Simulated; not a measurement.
# BeMoC4: what a guessed cell relaxes into, part 3 of 4

Where does this trial cell of BeMoC4 go when cell and atoms are let free?

DFT PBE, scalar-relativistic, plane waves, PAW.

## (5) Relaxation on the finer mesh

The end of the coarse run is made exact in the group found at a tolerance of 0.06 Å and reduced to its primitive cell.

The input, input.yaml:

```yaml
crystal:
  lattice:
    - [2.4766105704, 0.0, 0.0]
    - [-1.2383052852, 2.1448076692, 0.0]
    - [0.0, 0.0, 16.5414761503]
  atoms:
    - { symbol: Be, position: [0.0, 0.0, 0.5] }
    - { symbol: Mo, position: [0.0, 0.0, 0.0] }
    - { symbol: C, position: [0.6666666667, 0.3333333333, 0.2720771691] }
    - { symbol: C, position: [0.3333333333, 0.6666666667, 0.7279228309] }
    - { symbol: C, position: [0.3333333333, 0.6666666667, 0.2720771691] }
    - { symbol: C, position: [0.6666666667, 0.3333333333, 0.7279228309] }
basis:
  ecutwfc: 420
kpoints:
  mp_grid: { grid: [18, 18, 4] }
hamiltonian:
  xc: pbe
scf:
  occupations: { method: gaussian, width: 0.1 }
output:
  forces: true
  stress: true
  eigenvalues: true
  write_density: true
  write_potential: true
  elf: true
  volumetric_format: npy
relax:
  adjacent_minimum: "off"
  f_tol: 0.01
  max_steps: 80
  cell: { stress_tol: 0.05 }
```

Started as:

```sh
$ dft run input.yaml --threads 1 --pin off --max-ram 2560MiB --backend cpu --events-out ev --progress --plain --runs-dir out
```

Standard output:

```text
Warning: RAYON_NUM_THREADS=1 ignored (pool sized by the plan → 1); use --threads N
Engine: dft, x86_64-unknown-linux-gnu
Pseudopotentials: kind: paw
Pseudopotential: Be, paw, valence charge 2, recommended cutoff 420 eV (normal), Be.paw
Pseudopotential: Mo, paw, valence charge 14, recommended cutoff 420 eV (normal), Mo.paw
Pseudopotential: C, paw, valence charge 4, recommended cutoff 420 eV (normal), C.paw
Functional definition: PBE
  parameter kappa = 0.804
  parameter beta = 0.06672455060314922
  exchange = pbe_x(kappa = kappa, mu = beta*pi^2/3)
  correlation = pbe_c(beta = beta)
Crystal: 6 atoms, lattice volume = 87.866 Å³
Basis set: ecut = 420 eV, 1657 PW (Γ), exchange–correlation on 36×36×240 points (8 copies of the dense FFT grid, shifted against one another)
Bands: 22, of which v1, the nominal top of the filled ones, is band 16 counted from 1 (15 counted from 0)
Symmetry: 24 space group operations
Space group: P6/mmm (ITA 191), of the structure as read, at distance tolerance 4.4e-5 Å
k-points: 111 of 1296
Non-local potential: Be, projectors of the file, l = 0: 2, l = 1: 2, l = 2: 1
Non-local potential: Mo, projectors of the file, l = 0: 3, l = 1: 2, l = 2: 2, l = 3: 1
Non-local potential: C, projectors of the file, l = 0: 2, l = 1: 2, l = 2: 1
PAW form: soft (Blöchl's): semilocal exchange-correlation on the pseudo side does not see the compensation charge
PAW one-centre angular grid: Be, 110 points (default); XC on 64 Gauss nodes
PAW one-centre angular grid: Mo, 590 points (default); XC on 64 Gauss nodes
PAW one-centre angular grid: C, 110 points (default); XC on 64 Gauss nodes
Initial density: superposition of atomic densities (neutral atoms: chi_scale 0, normalization atom), corrected by the library's trained network
Initial wavefunctions: pseudopotential atomic-orbital guess
Functional: x = pbe(κ = 0.804, μ = 0.2195149727645171), c = pbe(β = 0.06672455060314922)
SCF iter   1: F=—  HF=-6048.821935 eV  |F-HF|=—  |Δ(HF+E_count)|=         —  Δρ=6.77e-3  dr2=6.23e-1  ethr=1.77e-3  ⟨swp⟩=7.0  Hψ=12356  notcnv=0
preconditioner: auto → LDOS  [metal: Δε(μ)=0.021 eV  Ē_g=9.664 eV  σ=0.100 eV  W_gap=0.12  n_scr=12 (ndim 8)  ℏωp=19.4 eV  f_vac=0.101  D(μ)=1.85/eV (n_scr^D=10)  β→1.0]
SCF iter   2: F=—  HF=-6048.787402 eV  |F-HF|=—  |Δ(HF+E_count)|=   3.45e-2  Δρ=4.00e-3  dr2=5.68e-2  ethr=1.77e-3  ⟨swp⟩=1.8  Hψ=3515  notcnv=0  defer=67
SCF iter   3: F=—  HF=-6048.783999 eV  |F-HF|=—  |Δ(HF+E_count)|=   3.40e-3  Δρ=2.81e-3  dr2=3.80e-2  ethr=1.77e-4  ⟨swp⟩=2.2  Hψ=3729  notcnv=0  defer=98
SCF iter   4: F=—  HF=-6048.782407 eV  |F-HF|=—  |Δ(HF+E_count)|=   1.59e-3  Δρ=5.38e-4  dr2=2.32e-3  ethr=1.19e-4  ⟨swp⟩=1.1  Hψ=2985  notcnv=0  defer=90
SCF iter   5: F=—  HF=-6048.782679 eV  |F-HF|=—  |Δ(HF+E_count)|=   2.72e-4  Δρ=3.78e-4  dr2=1.87e-3  ethr=7.24e-6  ⟨swp⟩=1.9  Hψ=2574  notcnv=0  defer=90
SCF iter   6: F=—  HF=-6048.782591 eV  |F-HF|=—  |Δ(HF+E_count)|=   8.79e-5  Δρ=1.94e-4  dr2=5.58e-4  ethr=5.84e-6  ⟨swp⟩=1.0  Hψ=2322  notcnv=0  defer=90
SCF iter   7: F=—  HF=-6048.782560 eV  |F-HF|=—  |Δ(HF+E_count)|=   3.12e-5  Δρ=4.87e-5  dr2=5.38e-5  ethr=1.74e-6  ⟨swp⟩=1.1  Hψ=2329  notcnv=0  defer=90
SCF iter   8: F=—  HF=-6048.782565 eV  |F-HF|=—  |Δ(HF+E_count)|=   4.99e-6  Δρ=1.03e-5  dr2=1.40e-6  ethr=1.68e-7  ⟨swp⟩=1.2  Hψ=2352  notcnv=0  defer=91
SCF iter   9: F=-6048.782565 eV  HF=-6048.782565 eV  |F-HF|=4.98e-8  |Δ(HF+E_count)|=   1.03e-7  Δρ=2.73e-6  dr2=5.46e-8  ethr=3.13e-10  ⟨swp⟩=12.2  Hψ=17402  notcnv=0
SCF 1 converged in 9 iterations: F = -6048.782565 eV  dr2 = 5.46e-8
relax step   1: F+E_penalty+E_count = -6048.78256455 eV  Δ(F+E_penalty+E_count) = +0.000e0 eV  max|allowed force component| = 5.187e-3 eV/Å  Δτ_max = 0.0000 Å  P = +0.388 GPa  Ω = 87.866 Å³  (9 SCF iters, dr2 threshold 1.00e-7 eV, accepted)
Crystal: 6 atoms, lattice volume = 88.912 Å³
Basis set: ecut = 420 eV, 1669 PW (Γ), exchange–correlation on 36×36×240 points (8 copies of the dense FFT grid, shifted against one another)
Initial density: handed on by an earlier stage of this run
Initial wavefunctions: those handed on with the density
iter 1 solved again at ethr=1.32e-3 eV; its pass at ethr=3.10e-3 eV (dr2=4.21e-1 eV) is discarded
SCF iter   1: F=—  HF=-6048.816382 eV  |F-HF|=—  |Δ(HF+E_count)|=         —  Δρ=1.23e-2  dr2=4.21e-1  ethr=1.32e-3  ⟨swp⟩=1.0  Hψ=14400  notcnv=0
preconditioner: auto → LDOS  [metal: Δε(μ)=0.084 eV  Ē_g=9.827 eV  σ=0.100 eV  W_gap=0.41  n_scr=12 (ndim 8)  ℏωp=19.3 eV  f_vac=0.137  D(μ)=2.20/eV (n_scr^D=10)  β→1.0]
SCF iter   2: F=—  HF=-6048.797730 eV  |F-HF|=—  |Δ(HF+E_count)|=   1.87e-2  Δρ=4.86e-3  dr2=4.32e-2  ethr=1.32e-3  ⟨swp⟩=2.1  Hψ=4044  notcnv=0  defer=2
SCF iter   3: F=—  HF=-6048.784700 eV  |F-HF|=—  |Δ(HF+E_count)|=   1.30e-2  Δρ=1.36e-3  dr2=3.50e-3  ethr=1.35e-4  ⟨swp⟩=2.0  Hψ=4472  notcnv=0  defer=43
SCF iter   4: F=—  HF=-6048.783744 eV  |F-HF|=—  |Δ(HF+E_count)|=   9.57e-4  Δρ=1.86e-4  dr2=5.72e-5  ethr=1.09e-5  ⟨swp⟩=2.0  Hψ=3176  notcnv=0  defer=43
SCF iter   5: F=—  HF=-6048.783753 eV  |F-HF|=—  |Δ(HF+E_count)|=   9.02e-6  Δρ=2.97e-5  dr2=2.44e-6  ethr=1.79e-7  ⟨swp⟩=2.0  Hψ=3457  notcnv=0  defer=43
SCF iter   6: F=-6048.783754 eV  HF=-6048.783754 eV  |F-HF|=4.30e-8  |Δ(HF+E_count)|=   7.71e-7  Δρ=1.03e-5  dr2=1.87e-7  ethr=1.23e-9  ⟨swp⟩=13.6  Hψ=19161  notcnv=0
SCF 2 converged in 6 iterations: F = -6048.783754 eV  dr2 = 1.87e-7
relax step   2: F+E_penalty+E_count = -6048.78375353 eV  Δ(F+E_penalty+E_count) = -1.189e-3 eV  max|allowed force component| = 1.930e-3 eV/Å  Δτ_max = 0.0519 Å  P = +0.117 GPa  Ω = 88.912 Å³  energy of the carried Pulay correction = -1.672e-3 eV  (6 SCF iters, dr2 threshold 3.94e-7 eV, accepted)
Crystal: 6 atoms, lattice volume = 90.724 Å³
Basis set: ecut = 420 eV, 1707 PW (Γ), exchange–correlation on 36×36×240 points (8 copies of the dense FFT grid, shifted against one another)
iter 1 solved again at ethr=1.82e-3 eV; its pass at ethr=3.10e-3 eV (dr2=5.82e-1 eV) is discarded
SCF iter   1: F=—  HF=-6048.825982 eV  |F-HF|=—  |Δ(HF+E_count)|=         —  Δρ=1.35e-2  dr2=5.81e-1  ethr=1.82e-3  ⟨swp⟩=1.0  Hψ=14652  notcnv=0
preconditioner: auto → LDOS  [metal: Δε(μ)=0.055 eV  Ē_g=9.807 eV  σ=0.100 eV  W_gap=0.29  n_scr=12 (ndim 8)  ℏωp=19.1 eV  f_vac=0.159  D(μ)=2.06/eV (n_scr^D=10)  β→1.0]
SCF iter   2: F=—  HF=-6048.801854 eV  |F-HF|=—  |Δ(HF+E_count)|=   2.41e-2  Δρ=5.85e-3  dr2=1.37e-1  ethr=1.82e-3  ⟨swp⟩=2.1  Hψ=4058  notcnv=0  defer=2
SCF iter   3: F=—  HF=-6048.783326 eV  |F-HF|=—  |Δ(HF+E_count)|=   1.85e-2  Δρ=1.13e-3  dr2=4.21e-3  ethr=4.28e-4  ⟨swp⟩=2.0  Hψ=4258  notcnv=0  defer=48
SCF iter   4: F=—  HF=-6048.782920 eV  |F-HF|=—  |Δ(HF+E_count)|=   4.06e-4  Δρ=1.88e-4  dr2=1.52e-4  ethr=1.32e-5  ⟨swp⟩=2.2  Hψ=3153  notcnv=0  defer=48
SCF iter   5: F=—  HF=-6048.782977 eV  |F-HF|=—  |Δ(HF+E_count)|=   5.66e-5  Δρ=4.12e-5  dr2=2.30e-5  ethr=4.76e-7  ⟨swp⟩=1.9  Hψ=2847  notcnv=0  defer=48
SCF iter   6: F=—  HF=-6048.782977 eV  |F-HF|=—  |Δ(HF+E_count)|=   3.74e-7  Δρ=1.75e-5  dr2=2.84e-6  ethr=7.20e-8  ⟨swp⟩=1.1  Hψ=2346  notcnv=0  defer=48
SCF iter   7: F=-6048.782977 eV  HF=-6048.782977 eV  |F-HF|=8.88e-8  |Δ(HF+E_count)|=   1.11e-7  Δρ=4.76e-6  dr2=1.12e-7  ethr=6.04e-10  ⟨swp⟩=11.7  Hψ=17731  notcnv=0
SCF 3 converged in 7 iterations: F = -6048.782977 eV  dr2 = 1.12e-7
relax step   3: F+E_penalty+E_count = -6048.78297654 eV  Δ(F+E_penalty+E_count) = +7.770e-4 eV  max|allowed force component| = 4.185e-4 eV/Å  Δτ_max = 0.0558 Å  P = -0.066 GPa  Ω = 90.724 Å³  energy of the carried Pulay correction = -4.556e-3 eV  (7 SCF iters, dr2 threshold 1.93e-7 eV, accepted)
[... from here on, the SCF cycles and remarks between the steps are left out ...]
relax step   4: F+E_penalty+E_count = -6048.78233265 eV  Δ(F+E_penalty+E_count) = +6.439e-4 eV  max|allowed force component| = 4.146e-4 eV/Å  Δτ_max = 0.0059 Å  P = -0.030 GPa  Ω = 91.221 Å³  energy of the carried Pulay correction = -5.347e-3 eV  (6 SCF iters, dr2 threshold 4.62e-8 eV, accepted)
relax step   5: F+E_penalty+E_count = -6048.78225986 eV  Δ(F+E_penalty+E_count) = +7.280e-5 eV  max|allowed force component| = 2.937e-4 eV/Å  Δτ_max = 0.0019 Å  P = +0.001 GPa  Ω = 91.270 Å³  energy of the carried Pulay correction = -5.428e-3 eV  (6 SCF iters, dr2 threshold 6.39e-9 eV, accepted)
relax step   6: F+E_penalty+E_count = -6048.78970974 eV  Δ(F+E_penalty+E_count) = -7.450e-3 eV  max|allowed force component| = 2.621e-4 eV/Å  Δτ_max = 0.0000 Å  P = +0.104 GPa  Ω = 91.270 Å³  stress off target by 2.10e-1 GPa  SCF on the basis re-selected at this cell (its energy is not comparable with the rows above)  (6 SCF iters)
relax step   7: F+E_penalty+E_count = -6048.78853555 eV  Δ(F+E_penalty+E_count) = +1.174e-3 eV  max|allowed force component| = 1.179e-4 eV/Å  Δτ_max = 0.0042 Å  P = +0.057 GPa  Ω = 92.928 Å³  energy of the carried Pulay correction = -2.676e-3 eV  (7 SCF iters, dr2 threshold 1.10e-7 eV, accepted)
relax step   8: F+E_penalty+E_count = -6048.78698440 eV  Δ(F+E_penalty+E_count) = +1.551e-3 eV  max|allowed force component| = 1.442e-4 eV/Å  Δτ_max = 0.0080 Å  P = -0.004 GPa  Ω = 93.982 Å³  energy of the carried Pulay correction = -4.485e-3 eV  (8 SCF iters, dr2 threshold 1.60e-8 eV, accepted)
relax step   9: F+E_penalty+E_count = -6048.79226815 eV  Δ(F+E_penalty+E_count) = -5.284e-3 eV  max|allowed force component| = 1.278e-4 eV/Å  Δτ_max = 0.0000 Å  P = +0.028 GPa  Ω = 93.982 Å³  stress off target by 1.02e-1 GPa  SCF on the basis re-selected at this cell (its energy is not comparable with the rows above)  (6 SCF iters)
relax step  10: F+E_penalty+E_count = -6048.79078422 eV  Δ(F+E_penalty+E_count) = +1.484e-3 eV  max|allowed force component| = 1.767e-4 eV/Å  Δτ_max = 0.0115 Å  P = +0.009 GPa  Ω = 95.282 Å³  energy of the carried Pulay correction = -2.021e-3 eV  (7 SCF iters, dr2 threshold 2.62e-8 eV, accepted)
relax step  11: F+E_penalty+E_count = -6048.78998793 eV  Δ(F+E_penalty+E_count) = +7.963e-4 eV  max|allowed force component| = 9.124e-5 eV/Å  Δτ_max = 0.0073 Å  P = -0.004 GPa  Ω = 95.793 Å³  energy of the carried Pulay correction = -2.863e-3 eV  (9 SCF iters, accepted)
relax step  12: F+E_penalty+E_count = -6048.79314670 eV  Δ(F+E_penalty+E_count) = -3.159e-3 eV  max|allowed force component| = 8.611e-5 eV/Å  Δτ_max = 0.0000 Å  P = +0.007 GPa  Ω = 95.793 Å³  stress off target by 5.19e-2 GPa  SCF on the basis re-selected at this cell (its energy is not comparable with the rows above)  (6 SCF iters)
relax step  13: F+E_penalty+E_count = -6048.79200006 eV  Δ(F+E_penalty+E_count) = +1.147e-3 eV  max|allowed force component| = 5.201e-5 eV/Å  Δτ_max = 0.0119 Å  P = +0.002 GPa  Ω = 96.675 Å³  energy of the carried Pulay correction = -1.319e-3 eV  (7 SCF iters, dr2 threshold 6.73e-9 eV, accepted)
relax step  14: F+E_penalty+E_count = -6048.79170956 eV  Δ(F+E_penalty+E_count) = +2.905e-4 eV  max|allowed force component| = 2.523e-5 eV/Å  Δτ_max = 0.0031 Å  P = -0.000 GPa  Ω = 96.866 Å³  energy of the carried Pulay correction = -1.615e-3 eV  (8 SCF iters, accepted)
iter 1 solved again at ethr=8.42e-8 eV; its pass at ethr=3.10e-3 eV (dr2=2.69e-5 eV) is discarded
SCF iter   1: F=—  HF=-6048.793293 eV  |F-HF|=—  |Δ(HF+E_count)|=         —  Δρ=6.54e-5  dr2=4.52e-7  ethr=8.42e-8  ⟨swp⟩=3.9  Hψ=20071  notcnv=0
preconditioner: auto → LDOS  [metal: Δε(μ)=0.057 eV  Ē_g=9.777 eV  σ=0.100 eV  W_gap=0.30  n_scr=12 (ndim 8)  ℏωp=18.5 eV  f_vac=0.203  D(μ)=2.65/eV (n_scr^D=12)  β→1.0]
SCF iter   2: F=—  HF=-6048.793405 eV  |F-HF|=—  |Δ(HF+E_count)|=   1.12e-4  Δρ=6.42e-6  dr2=3.54e-8  ethr=1.41e-9  ⟨swp⟩=2.1  Hψ=3866  notcnv=0
SCF iter   3: F=—  HF=-6048.793405 eV  |F-HF|=—  |Δ(HF+E_count)|=   6.68e-9  Δρ=1.23e-6  dr2=1.66e-9  ethr=1.11e-10  ⟨swp⟩=2.0  Hψ=3579  notcnv=0
SCF iter   4: F=-6048.793405 eV  HF=-6048.793405 eV  |F-HF|=3.73e-11  |Δ(HF+E_count)|=   3.38e-9  Δρ=2.05e-7  dr2=5.39e-11  ethr=1.00e-12  ⟨swp⟩=6.9  Hψ=14884  notcnv=0
SCF 15 converged in 4 iterations: F = -6048.793405 eV  dr2 = 5.39e-11
relax step  15: F+E_penalty+E_count = -6048.79340521 eV  Δ(F+E_penalty+E_count) = -1.696e-3 eV  max|allowed force component| = 2.182e-5 eV/Å  Δτ_max = 0.0000 Å  P = +0.005 GPa  Ω = 96.866 Å³  stress off target by 2.82e-2 GPa  SCF on the basis re-selected at this cell (its energy is not comparable with the rows above)  (4 SCF iters)
basis re-selected at this cell: Δ(F+E_penalty+E_count) = -1.696e-3 eV, ΔP = +0.005 GPa vs the last step (what re-selecting the basis moved, of the pressure what is left beyond the Pulay correction that the steps carried, after the strain that the cell walked since its last selection, with what the two solves' SCF thresholds leave and, on support functions, any second-order correction that the steps lacked; it is no measure of the basis error at this ecutwfc). This SCF's stress stands 2.82e-2 GPa from its target on what of the cell is left free (relax.cell.stress_tol is 5.00e-2 GPa) and its largest allowed force component is 2.18e-5 eV/Å (relax.f_tol is 1.00e-2 eV/Å): within both
SCF converged after 4 iterations
Free energy (F): -6048.793405 eV
Harris-Foulkes:  -6048.793405 eV  (|F-HF|=3.73e-11)
Internal energy: -6048.780159 eV  (E = F + TS)
E sigma→0 (E₀):  -6048.786782 eV
Entropy (-TS):   -0.013247 eV (-2.208 meV/atom)
Fermi energy:    4.908122 eV
--- Per-component energies (eV) ---
  E_band       = -339.062045
  E_kinetic    = 821.845606
  E_local      = -6549.518475  (includes V_loc(G=0)·N_el)
  E_nonlocal   = 259.739219
  E_hartree    = 2892.812245
  E_xc         = -391.393125
  E_vxc        = -482.388064  (∫ρ·V_xc dr)
  E_paw        = -3659.327722  (= ΣΔE_a)
  E_vpaw       = -174.365153  (= ΣTr[D̂ρ^β])
  E_aug_tail   = 0.000071  (compensation charges beyond the density's cutoff)
  E_ewald      = 577.062023
  E_smearing   = -0.013247  (= −TS)
  E_closure    = 0.000000  (closes the sum)
  Σ components = -6048.793405   (vs F -6048.793405, Δ=0.00e0)
--- Forces (eV/Å), atoms counted from 1 ---
  atom   1  Be     0.00000000     0.00000000     0.00000000
  atom   2  Mo     0.00000000    -0.00000000     0.00000000
  atom   3  C     -0.00000000     0.00000000    -0.00002182
  atom   4  C      0.00000000    -0.00000000     0.00002182
  atom   5  C      0.00000000    -0.00000000    -0.00002182
  atom   6  C     -0.00000000     0.00000000     0.00002182
  max |Σ_I F_I| component: 1.48e-16 eV/Å
--- Stress (GPa, compression-positive) ---
       -0.006100      -0.000000      -0.000000
        0.000000      -0.006100      -0.000000
       -0.000000      -0.000000       0.028231
  P = ⅓ Tr σ = 0.0053 GPa (0.053 kbar)
--- Band table (eV; the first three rows and the last of 111) ---
  k-point 0: bands = ["-56.3904", "-30.4275", "-28.7123", "-28.7123", "-14.4048", "-14.4048", "-2.5292", "-2.5194", "-0.6780", "-0.5110", "1.9447", "1.9447", "1.9451", "1.9451", "2.3736", "4.0665", "4.0665", "4.2732", "5.1540", "8.6661", "8.6661", "9.1448"]
  k-point 1: bands = ["-56.3904", "-30.4275", "-28.7123", "-28.7123", "-14.4048", "-14.4048", "-2.5283", "-2.5203", "-0.6778", "-0.5112", "1.9447", "1.9447", "1.9451", "1.9451", "2.3731", "4.0665", "4.0665", "4.2790", "5.1452", "8.6661", "8.6661", "9.2327"]
  k-point 2: bands = ["-56.3904", "-30.4275", "-28.7123", "-28.7123", "-14.4048", "-14.4048", "-2.5271", "-2.5217", "-0.6776", "-0.5113", "1.9447", "1.9447", "1.9449", "1.9449", "2.3725", "4.0665", "4.0665", "4.2849", "5.1364", "8.6661", "8.6661", "9.3567"]
  k-point 110: bands = ["-55.6578", "-30.8951", "-30.8951", "-29.8310", "-7.5617", "-7.5617", "-7.5616", "-7.5616", "-5.4636", "-5.4634", "2.9328", "2.9328", "4.0135", "4.0135", "5.0103", "5.0103", "5.0118", "5.0118", "6.4949", "6.8010", "6.8010", "10.9372"]
--- Relaxed structure (11 steps of the walk, 11 accepted, 4 SCFs on fresh bases) ---
  F+E_penalty+E_count = -6048.79340521 eV   max|allowed force component| = 2.182e-5 eV/Å   (the final SCF, on the basis selected at the relaxed cell)
  cell:  # Å, volume = 96.8660 Å³
    - [2.4776225779652674, -1.4207505330521431e-33, 4.649221016713407e-34]
    - [-1.2388112889826337, 2.1456840935078123, -5.112079091013699e-34]
    - [3.105251164048305e-33, -1.6720583191029334e-33, 18.22092174866852]
  atoms:
    - { symbol: Be, position: [2.3290716187620337e-34, 2.2309067705142256e-32, 0.49999999999999994] }
    - { symbol: Mo, position: [-9.093186943477427e-33, -5.467517487664559e-33, 4.806593957708041e-20] }
    - { symbol: C, position: [0.6666666666666666, 0.33333333333333326, 0.26254478465007913] }
    - { symbol: C, position: [0.33333333333333326, 0.6666666666666665, 0.737455215349921] }
    - { symbol: C, position: [0.33333333333333326, 0.6666666666666665, 0.26254478465007913] }
    - { symbol: C, position: [0.6666666666666666, 0.33333333333333326, 0.737455215349921] }
```

Run time: 1.9 min. Hardware: 1 thread of Intel Xeon 6975P-C (Granite Rapids), shared host; peak memory 0.54 GiB.

Step by step:

```
step  energy from step 1 (eV/cell)  largest force component (eV/Å)  pressure (GPa)  volume (Å³)
   1                        0.0000                          0.0052            0.39        87.87
   2                       -0.0012                          0.0019            0.12        88.91
   3                       -0.0004                          0.0004           -0.07        90.72
   4                        0.0002                          0.0004           -0.03        91.22
   5                        0.0003                          0.0003            0.00        91.27
   6                       -0.0071                          0.0003            0.10        91.27
   7                       -0.0060                          0.0001            0.06        92.93
   8                       -0.0044                          0.0001            0.00        93.98
   9                       -0.0097                          0.0001            0.03        93.98
  10                       -0.0082                          0.0002            0.01        95.28
  11                       -0.0074                          0.0001            0.00        95.79
  12                       -0.0106                          0.0001            0.01        95.79
  13                       -0.0094                          0.0001            0.00        96.67
  14                       -0.0091                          0.0000            0.00        96.87
  15                       -0.0108                          0.0000            0.01        96.87
```

Step 1 is the start. Steps 6, 9, 12, 15 each repeat the geometry before them on a plane-wave basis chosen anew, so the energy can jump there without any move. The walk judges its steps with a correction for the finite basis (Pulay term) that this column leaves out, so accepted steps can climb here and lower ones be refused.

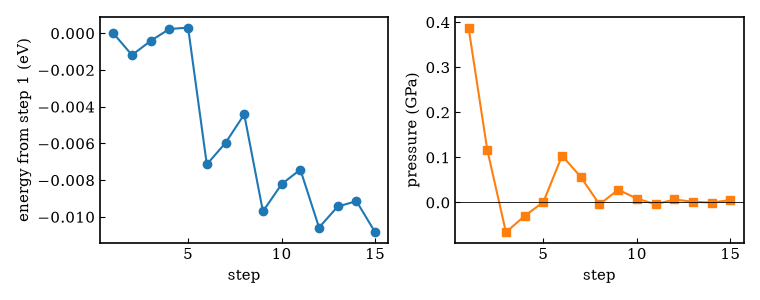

Energy and pressure along the relaxation.

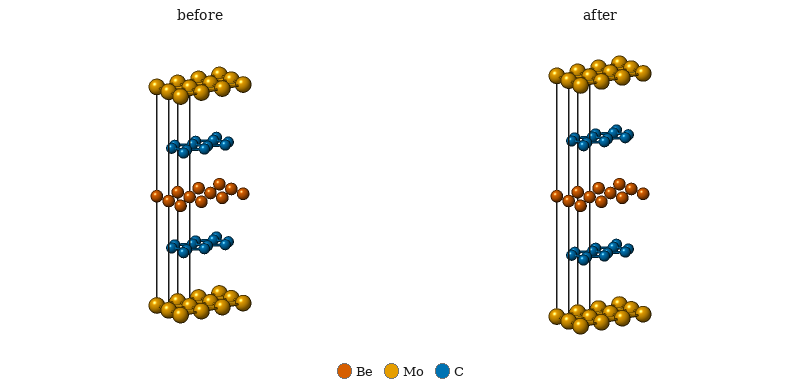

The structure before (left) and after (right) the relaxation, drawn at the same scale.

|  | before | after | change |
| --- | --- | --- | --- |
| a (Å) | 2.477 | 2.478 | 0.0 % |
| b (Å) | 2.477 | 2.478 | 0.0 % |
| c (Å) | 16.541 | 18.221 | +10.2 % |
| volume (Å³/atom) | 14.64 | 16.14 | +10.2 % |
| shortest distance (Å) | 1.430 | 1.430 | 0.0 % |
| space group (0.01 Å) | P6/mmm | P6/mmm | same |

The end holds layers, chains or molecules that no bond joins, and this functional has no dispersion term, so the space between them comes out too large.

Forces and stress were held to the start's 24 operations: a distortion of lower symmetry was not tested.

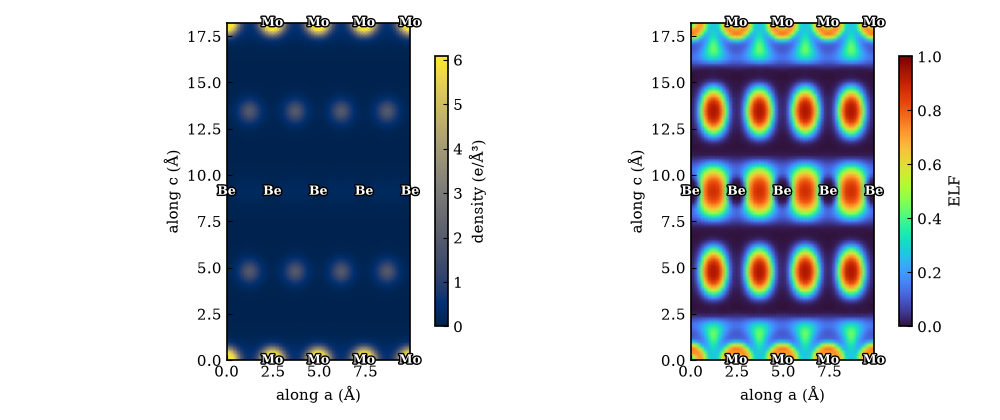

Density (left) and ELF (right) in a lattice plane of the grid's cell (edges 2.48 and 18.22 Å, at 0.000 of the third edge), which holds Be and Mo. Only atoms in the plane are labelled. Both are smooth fields of the valence electrons: close to the nuclei they are not physical.

Maxima of ELF outside the ion cores: 0.93 on the C–C line, 0.7 Å from C; 0.88 on the Be–Be line, 1.1 Å from Be; 0.51 between the atoms, 1.8 Å from Mo.

[end of part 3 of 4]
